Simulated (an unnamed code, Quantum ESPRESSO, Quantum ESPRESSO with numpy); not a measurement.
# Quantum ESPRESSO and the unnamed code on the carriers of CaS (Oldhamite), part 2 of 4

How far can the band-edge numbers of CaS (Oldhamite) be trusted? Compute them twice, with different programs.

Quantum ESPRESSO 7.5 and the unnamed code; DFT PBE, scalar-relativistic, plane waves, GBRV ultrasoft pseudopotentials (the session's first sound run).

So far. Step 2 (Ground state, Quantum ESPRESSO): At this level the gap is 2.35 eV on the k-mesh of the self-consistent run, which can miss the band edges.

The database entry behind the starting cell differs from later determinations by our own check (0.1 to 0.3 % short, probably kX units), so it need not match the best structure at ambient conditions.

## Step 3: Bands over the whole zone, Quantum ESPRESSO

Transport needs the bands over the whole zone. They are solved at fixed density on 20×20×20 points, with empty bands.

File nscf.in:

```
&CONTROL
  verbosity = 'high'
  calculation = 'nscf'
  prefix      = 'x'
  outdir      = './tmp'
  pseudo_dir  = './pseudo'
/
&SYSTEM
  nbnd = 16
  ibrav       = 0
  nat         = 2
  ntyp        = 2
  ecutwfc     = 40.0
  ecutrho     = 240.0
  occupations = 'fixed'
/
&ELECTRONS
  diago_full_acc = .true.
  diago_thr_init = 1.0d-9
  conv_thr         = 1.0d-12
  mixing_beta      = 0.7
  electron_maxstep = 100
/
ATOMIC_SPECIES
 Ca     40.0780  Ca.upf
 S      32.0600  S.upf
CELL_PARAMETERS angstrom
     0.000000000    2.843000000    2.843000000
     2.843000000    0.000000000    2.843000000
     2.843000000    2.843000000    0.000000000
ATOMIC_POSITIONS crystal
 Ca     0.000000000   0.000000000   0.000000000
 S      0.500000000   0.500000000   0.500000000
K_POINTS automatic
 20 20 20 0 0 0
```

The run is started by

```bash
$ OMP_NUM_THREADS=1 mpirun -n 4 pw.x -nk 4 -in nscf.in > nscf.out
```

The program printed:

```text
[banner, memory and clock lines left out]
Program PWSCF v.7.5

     Atomic positions and unit cell read from directory:
     ./tmp/x.save/

     Message from routine setup:
     using ibrav=0 with symmetry is DISCOURAGED, use correct ibrav instead

     G-vector sticks info

     bravais-lattice index     =            0
     lattice parameter (alat)  =       7.5979  a.u.
     unit-cell volume          =     310.1396 (a.u.)^3
     number of atoms/cell      =            2
     number of atomic types    =            2
     number of electrons       =        16.00
     number of Kohn-Sham states=           16
     kinetic-energy cutoff     =      40.0000  Ry
     charge density cutoff     =     240.0000  Ry
     Exchange-correlation=  SLA  PW   PBX  PBC
                           (   1   4   3   4   0   0   0)

     celldm(1)=   7.597850  celldm(2)=   0.000000  celldm(3)=   0.000000
     celldm(4)=   0.000000  celldm(5)=   0.000000  celldm(6)=   0.000000

     crystal axes: (cart. coord. in units of alat)
               a(1) = (   0.000000   0.707107   0.707107 )
               a(2) = (   0.707107   0.000000   0.707107 )
               a(3) = (   0.707107   0.707107   0.000000 )

     reciprocal axes: (cart. coord. in units 2 pi/alat)
               b(1) = ( -0.707107  0.707107  0.707107 )
               b(2) = (  0.707107 -0.707107  0.707107 )
               b(3) = (  0.707107  0.707107 -0.707107 )

     PseudoPot. # 1 for Ca read from file:
     ./pseudo/Ca.upf
     Pseudo is Ultrasoft + core correction, Zval = 10.0
     Using radial grid of  845 points,  6 beta functions with:
                l(1) =   0
                l(2) =   0
                l(3) =   1
                l(4) =   1
                l(5) =   2
                l(6) =   2
     Q(r) pseudized with  8 coefficients,  rinner =    1.500   1.500   1.500
                                                       1.500   1.500

     PseudoPot. # 2 for S  read from file:
     ./pseudo/S.upf
     Pseudo is Ultrasoft + core correction, Zval =  6.0
     Using radial grid of  907 points,  6 beta functions with:
                l(1) =   0
                l(2) =   0
                l(3) =   1
                l(4) =   1
                l(5) =   2
                l(6) =   2
     Q(r) pseudized with  8 coefficients,  rinner =    1.300   1.300   1.300
                                                       1.300   1.300

     atomic species   valence    mass     pseudopotential
     Ca               10.00    40.07800     Ca( 1.00)
     S                 6.00    32.06000     S ( 1.00)

     48 Sym. Ops., with inversion, found

   Cartesian axes

     site n.     atom                  positions (alat units)
         1        Ca     tau(   1) = (   0.0000000   0.0000000   0.0000000  )
         2        S      tau(   2) = (   0.7071068   0.7071068   0.7071068  )

   Crystallographic axes

     site n.     atom                  positions (cryst. coord.)
         1        Ca     tau(   1) = (  0.0000000  0.0000000  0.0000000  )
         2        S      tau(   2) = (  0.5000000  0.5000000  0.5000000  )

     number of k points=   256
                       cart. coord. in units 2pi/alat
        k(    1) = (   0.0000000   0.0000000   0.0000000), wk =   0.0002500
        k(    2) = (   0.0353553   0.0353553  -0.0353553), wk =   0.0020000
        k(    3) = (   0.0707107   0.0707107  -0.0707107), wk =   0.0020000
        k(    4) = (   0.1060660   0.1060660  -0.1060660), wk =   0.0020000
        k(    5) = (   0.1414214   0.1414214  -0.1414214), wk =   0.0020000
        k(    6) = (   0.1767767   0.1767767  -0.1767767), wk =   0.0020000
        [...]

                       cryst. coord.
        k(    1) = (   0.0000000   0.0000000   0.0000000), wk =   0.0002500
        k(    2) = (  -0.0000000  -0.0000000   0.0500000), wk =   0.0020000
        k(    3) = (  -0.0000000  -0.0000000   0.1000000), wk =   0.0020000
        k(    4) = (   0.0000000   0.0000000   0.1500000), wk =   0.0020000
        k(    5) = (  -0.0000000  -0.0000000   0.2000000), wk =   0.0020000
        k(    6) = (   0.0000000   0.0000000   0.2500000), wk =   0.0020000
        [...]

     Dense  grid:    19579 G-vectors     FFT dimensions: (  40,  40,  40)

     Smooth grid:    10657 G-vectors     FFT dimensions: (  32,  32,  32)

     Check: negative core charge=   -0.000001

     The potential is recalculated from file :
     ./tmp/x.save/charge-density

     Starting wfcs are   14 randomized atomic wfcs +    2 random wfcs

     Band Structure Calculation
     Davidson diagonalization with overlap

     Computing kpt #:     1  of    64 on this pool

     Computing kpt #:     2  of    64 on this pool

     Computing kpt #:     3  of    64 on this pool

     Computing kpt #:     4  of    64 on this pool

     Computing kpt #:     5  of    64 on this pool

     Computing kpt #:     6  of    64 on this pool

     Computing kpt #:     7  of    64 on this pool

     Computing kpt #:     8  of    64 on this pool

     Computing kpt #:     9  of    64 on this pool

     Computing kpt #:    10  of    64 on this pool

     Computing kpt #:    11  of    64 on this pool

     Computing kpt #:    12  of    64 on this pool

     Computing kpt #:    13  of    64 on this pool
     c_bands:  1 eigenvalues not converged

     Computing kpt #:    14  of    64 on this pool

     Computing kpt #:    15  of    64 on this pool

     Computing kpt #:    16  of    64 on this pool

[...]
Computing kpt #:    57  of    64 on this pool

     Computing kpt #:    58  of    64 on this pool

     Computing kpt #:    59  of    64 on this pool

     Computing kpt #:    60  of    64 on this pool

     Computing kpt #:    61  of    64 on this pool

     Computing kpt #:    62  of    64 on this pool

     Computing kpt #:    63  of    64 on this pool

     Computing kpt #:    64  of    64 on this pool

     ethr =  1.00E-09,  avg # of iterations = 35.1

     End of band structure calculation

          k = 0.0000 0.0000 0.0000 (  1363 PWs)   bands (ev):

   -33.1253 -14.1007 -14.1007 -14.1007  -5.2568   6.0777   6.0777   6.0777
    10.2439  10.2439  10.2439  10.2610  10.8372  10.8372  16.9422  19.1280

          k = 0.0354 0.0354-0.0354 (  1345 PWs)   bands (ev):

   -33.1250 -14.1049 -14.1010 -14.1010  -5.2389   5.9531   6.0376   6.0376
    10.2433  10.2832  10.2832  10.4017  10.9048  10.9048  16.9898  19.0590

          k = 0.0707 0.0707-0.0707 (  1327 PWs)   bands (ev):

   -33.1242 -14.1174 -14.1019 -14.1019  -5.1865   5.6269   5.9269   5.9269
    10.2401  10.3943  10.3943  10.7814  11.1029  11.1029  17.0716  18.9011

          k = 0.1061 0.1061-0.1061 (  1327 PWs)   bands (ev):

   -33.1229 -14.1366 -14.1034 -14.1034  -5.1035   5.1896   5.7685   5.7685
    10.2495  10.5651  10.5651  11.2995  11.4149  11.4149  17.0189  18.5693

     [... levels at further points cut ...]
          k =-0.7071 0.3536 0.0000 (  1316 PWs)   bands (ev):

   -33.1100 -14.1873 -14.1873 -14.1601  -4.5122   4.2908   4.2908   4.5243
    10.9090  10.9090  12.0870  12.5206  12.8893  15.4296  16.1817  16.3308

     highest occupied, lowest unoccupied level (ev):     6.0777    8.4324

     XML data file, pseudopotentials, collected wavefunctions
```

Numbers from this step:

```yaml
gap_on_the_band_mesh: 2.355 eV
```

## Step 4: Effective masses, Quantum ESPRESSO

Central differences along 13 directions give the curvature at each extremum. Two step lengths are used, which the caption names.

bands.in, as its differences from nscf.in of step 3:

```diff
@@ -2,3 +2,3 @@
   verbosity = 'high'
-  calculation = 'nscf'
+  calculation = 'bands'
   prefix      = 'x'
@@ -33,3 +33,12 @@
  S      0.500000000   0.500000000   0.500000000
-K_POINTS automatic
- 20 20 20 0 0 0
+K_POINTS crystal
+ 106
+   0.000000000 -0.500000000 -0.500000000 1
+   0.000000000 -0.481900900 -0.481900900 1
+   0.018099100 -0.500000000 -0.481900900 1
+   0.018099100 -0.481900900 -0.500000000 1
+   0.012797996 -0.487202004 -0.474404007 1
+  -0.012797996 -0.487202004 -0.500000000 1
+   0.012797996 -0.474404007 -0.487202004 1
+  -0.012797996 -0.500000000 -0.487202004 1
+      [... 98 more points cut here ...]
```

The run is started by

```bash
$ OMP_NUM_THREADS=1 mpirun -n 4 pw.x -nk 4 -in bands.in > bands.out
```

The program printed:

```text
[banner, memory and clock lines left out]
Program PWSCF v.7.5

     Atomic positions and unit cell read from directory:
     ./tmp/x.save/

     Message from routine setup:
     using ibrav=0 with symmetry is DISCOURAGED, use correct ibrav instead

     G-vector sticks info

     bravais-lattice index     =            0
     lattice parameter (alat)  =       7.5979  a.u.
     unit-cell volume          =     310.1396 (a.u.)^3
     number of atoms/cell      =            2
     number of atomic types    =            2
     number of electrons       =        16.00
     number of Kohn-Sham states=           16
     kinetic-energy cutoff     =      40.0000  Ry
     charge density cutoff     =     240.0000  Ry
     Exchange-correlation=  SLA  PW   PBX  PBC
                           (   1   4   3   4   0   0   0)

     celldm(1)=   7.597850  celldm(2)=   0.000000  celldm(3)=   0.000000
     celldm(4)=   0.000000  celldm(5)=   0.000000  celldm(6)=   0.000000

     crystal axes: (cart. coord. in units of alat)
               a(1) = (   0.000000   0.707107   0.707107 )
               a(2) = (   0.707107   0.000000   0.707107 )
               a(3) = (   0.707107   0.707107   0.000000 )

     reciprocal axes: (cart. coord. in units 2 pi/alat)
               b(1) = ( -0.707107  0.707107  0.707107 )
               b(2) = (  0.707107 -0.707107  0.707107 )
               b(3) = (  0.707107  0.707107 -0.707107 )

     PseudoPot. # 1 for Ca read from file:
     ./pseudo/Ca.upf
     Pseudo is Ultrasoft + core correction, Zval = 10.0
     Using radial grid of  845 points,  6 beta functions with:
                l(1) =   0
                l(2) =   0
                l(3) =   1
                l(4) =   1
                l(5) =   2
                l(6) =   2
     Q(r) pseudized with  8 coefficients,  rinner =    1.500   1.500   1.500
                                                       1.500   1.500

     PseudoPot. # 2 for S  read from file:
     ./pseudo/S.upf
     Pseudo is Ultrasoft + core correction, Zval =  6.0
     Using radial grid of  907 points,  6 beta functions with:
                l(1) =   0
                l(2) =   0
                l(3) =   1
                l(4) =   1
                l(5) =   2
                l(6) =   2
     Q(r) pseudized with  8 coefficients,  rinner =    1.300   1.300   1.300
                                                       1.300   1.300

     atomic species   valence    mass     pseudopotential
     Ca               10.00    40.07800     Ca( 1.00)
     S                 6.00    32.06000     S ( 1.00)

     48 Sym. Ops., with inversion, found

   Cartesian axes

     site n.     atom                  positions (alat units)
         1        Ca     tau(   1) = (   0.0000000   0.0000000   0.0000000  )
         2        S      tau(   2) = (   0.7071068   0.7071068   0.7071068  )

   Crystallographic axes

     site n.     atom                  positions (cryst. coord.)
         1        Ca     tau(   1) = (  0.0000000  0.0000000  0.0000000  )
         2        S      tau(   2) = (  0.5000000  0.5000000  0.5000000  )

     number of k points=   106
                       cart. coord. in units 2pi/alat
        k(    1) = (  -0.7071068   0.0000000   0.0000000), wk =   0.0188679
        k(    2) = (  -0.6815108   0.0000000  -0.0000000), wk =   0.0188679
        k(    3) = (  -0.7071068   0.0255960  -0.0000000), wk =   0.0188679
        k(    4) = (  -0.7071068   0.0000000   0.0255960), wk =   0.0188679
        k(    5) = (  -0.6890077   0.0180991  -0.0000000), wk =   0.0188679
        k(    6) = (  -0.6890077  -0.0180991   0.0000000), wk =   0.0188679
        [...]

                       cryst. coord.
        k(    1) = (   0.0000000  -0.5000000  -0.5000000), wk =   0.0188679
        k(    2) = (   0.0000000  -0.4819009  -0.4819009), wk =   0.0188679
        k(    3) = (   0.0180991  -0.5000000  -0.4819009), wk =   0.0188679
        k(    4) = (   0.0180991  -0.4819009  -0.5000000), wk =   0.0188679
        k(    5) = (   0.0127980  -0.4872020  -0.4744040), wk =   0.0188679
        k(    6) = (  -0.0127980  -0.4872020  -0.5000000), wk =   0.0188679
        [...]

     Dense  grid:    19579 G-vectors     FFT dimensions: (  40,  40,  40)

     Smooth grid:    10657 G-vectors     FFT dimensions: (  32,  32,  32)

     Check: negative core charge=   -0.000001

     The potential is recalculated from file :
     ./tmp/x.save/charge-density

     Starting wfcs are   14 randomized atomic wfcs +    2 random wfcs

     Band Structure Calculation
     Davidson diagonalization with overlap

     Computing kpt #:     1  of    27 on this pool

     Computing kpt #:     2  of    27 on this pool

     Computing kpt #:     3  of    27 on this pool

     Computing kpt #:     4  of    27 on this pool

     Computing kpt #:     5  of    27 on this pool

     Computing kpt #:     6  of    27 on this pool

     Computing kpt #:     7  of    27 on this pool

     Computing kpt #:     8  of    27 on this pool

     Computing kpt #:     9  of    27 on this pool

     Computing kpt #:    10  of    27 on this pool

     Computing kpt #:    11  of    27 on this pool

     Computing kpt #:    12  of    27 on this pool

     Computing kpt #:    13  of    27 on this pool

     Computing kpt #:    14  of    27 on this pool

     Computing kpt #:    15  of    27 on this pool

     Computing kpt #:    16  of    27 on this pool

[...]
Computing kpt #:    20  of    27 on this pool

     Computing kpt #:    21  of    27 on this pool

     Computing kpt #:    22  of    27 on this pool

     Computing kpt #:    23  of    27 on this pool

     Computing kpt #:    24  of    27 on this pool

     Computing kpt #:    25  of    27 on this pool

     Computing kpt #:    26  of    27 on this pool

     Computing kpt #:    27  of    27 on this pool

     ethr =  1.00E-09,  avg # of iterations = 39.5

     End of band structure calculation

          k =-0.7071 0.0000 0.0000 (  1298 PWs)   bands (ev):

   -33.1101 -14.2248 -14.1499 -14.1499  -4.6289   3.7935   5.2688   5.2688
     8.4324  11.6848  12.1226  12.8730  12.8807  12.8807  16.4687  17.9172

          k =-0.6815 0.0000-0.0000 (  1318 PWs)   bands (ev):

   -33.1101 -14.2245 -14.1498 -14.1498  -4.6295   3.7917   5.2701   5.2701
     8.4367  11.6817  12.1269  12.8793  12.8793  12.8804  16.4656  17.9160

          k =-0.7071 0.0256-0.0000 (  1316 PWs)   bands (ev):

   -33.1101 -14.2245 -14.1502 -14.1501  -4.6275   3.7961   5.2577   5.2582
     8.4520  11.6959  12.1402  12.8706  12.8720  12.8808  16.4562  17.8974

          k =-0.7071 0.0000 0.0256 (  1316 PWs)   bands (ev):

   -33.1101 -14.2245 -14.1502 -14.1501  -4.6275   3.7961   5.2577   5.2582
     8.4520  11.6959  12.1402  12.8706  12.8720  12.8808  16.4562  17.8974

     [... levels at further points cut ...]
          k = 0.0111-0.0111-0.0111 (  1363 PWs)   bands (ev):

   -33.1252 -14.1011 -14.1007 -14.1007  -5.2550   6.0650   6.0737   6.0737
    10.2448  10.2478  10.2478  10.2742  10.8439  10.8439  16.9473  19.1205

     XML data file, pseudopotentials, collected wavefunctions
```

Numbers from this step:

| Item | Value |
| --- | --- |
| gap | 2.355 eV |
| least direct gap at the extrema | 3.164 eV |

Principal masses from central differences at 0.008 and 0.03 1/Å; none where several bands meet, where no mass tensor could be fitted or where the gap at the point is too small for a parabola; 0.04 and 0.08 1/Å away from Γ, extrapolated to zero step, since the plane-wave count jumps with k. Band extrema:

```csv
band,point,k1,k2,k3,valleys in the zone,degeneracy,E - E_VBM (eV),direct gap there (eV),m1 (m_e),m2 (m_e),m3 (m_e),DOS mass of one valley (m_e),conductivity mass (m_e),non-parabolicity (1/eV)
conduction,X,0,-0.5,-0.5,3,1,2.355,3.164,0.311,0.311,1.42,0.516,0.42,-
valence,Γ,0,0,0,1,3,0,4.166,-,-,-,-,-,-
```

Cartesian directions of the cell. Directional masses, by row:

```csv
band,point,branch from the edge,offset from the edge (eV),m along 100 (m_e),m along 010 (m_e),m along 001 (m_e),m along 110 (m_e),m along 101 (m_e),m along 011 (m_e),m along 111 (m_e)
conduction,X,1,0,1.42,0.311,0.311,0.51,0.51,0.311,0.42
valence,Γ,1,0,1.21,1.21,1.21,1.21,1.21,1.21,0.853
valence,Γ,2,0,1.21,1.21,1.21,0.744,0.744,0.744,0.853
valence,Γ,3,0,0.227,0.227,0.227,0.258,0.258,0.258,0.269
```

The refined gap is 2.355 eV, within a few meV of the value on the ground-state mesh. The valence top is threefold here, which spin–orbit coupling would split.

## Step 5: Transport from the interpolated bands, Quantum ESPRESSO

Boltzmann transport with one relaxation time: doping only moves the chemical potential, and τ drops out of the Seebeck and Hall coefficients.

This step: DFT PBE, scalar-relativistic, plane waves, GBRV ultrasoft pseudopotentials (Quantum ESPRESSO with numpy post-processing).

Numbers from this step:

* hole density-of-states mass at 300 K: 1.69 m_e, all valleys
* electron density-of-states mass at 300 K: 1.08 m_e, all valleys; rough where light
* gap used: 2.355 eV

Mean of the diagonal. Table of Seebeck coefficient by n-type doping:

```csv
n-type doping (cm^-3),300 K (μV/K),600 K (μV/K),900 K (μV/K)
1.0e17,-702,-793,-846
1.0e18,-504,-595,-648
3.0e18,-410,-500,-553
1.0e19,-308,-397,-450
3.0e19,-219,-304,-356
1.0e20,-132,-207,-256
3.0e20,-71.4,-128,-171
1.0e21,-33,-65.1,-94.5
```

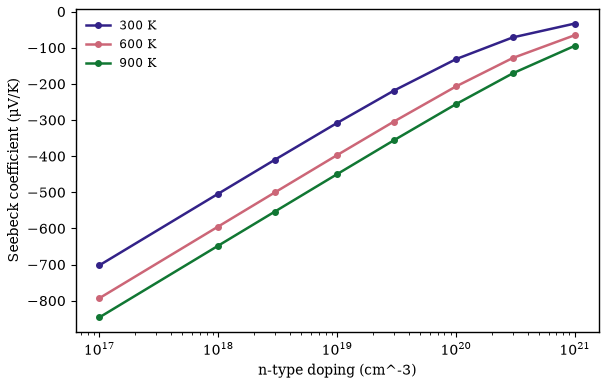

Seebeck coefficient, plotted against n-type doping.

Mean of the diagonal. The Seebeck coefficient by p-type doping:

```csv
p-type doping (cm^-3),300 K (μV/K),600 K (μV/K),900 K (μV/K)
1.0e17,763,855,911
1.0e18,564,657,713
3.0e18,470,562,618
1.0e19,367,459,515
3.0e19,276,365,421
1.0e20,181,265,319
3.0e20,107,179,230
1.0e21,53.4,102,144
```

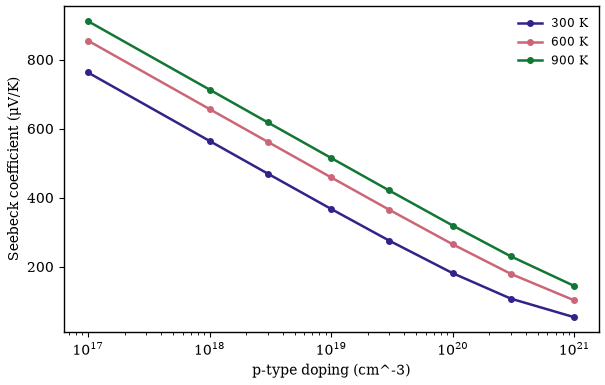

Seebeck coefficient against p-type doping.

Settings: bands on 20×20×20 points, 1607 star functions (5 a point), sums on 120×120×120; no shift of the gap.

[end of part 2 of 4]

[Launcher and loader lines and one remark on files are left out of these logs.]

[Logs are printed without paths, hosts, clocks, repeated set-up lines and the standing remarks that a program may print on its own settings, such as how far it seeks lower states.]

[Hosts, paths, dates, database ids (printed as entryN), source tags and the programs' standing remarks are cut or masked in the printed files.]
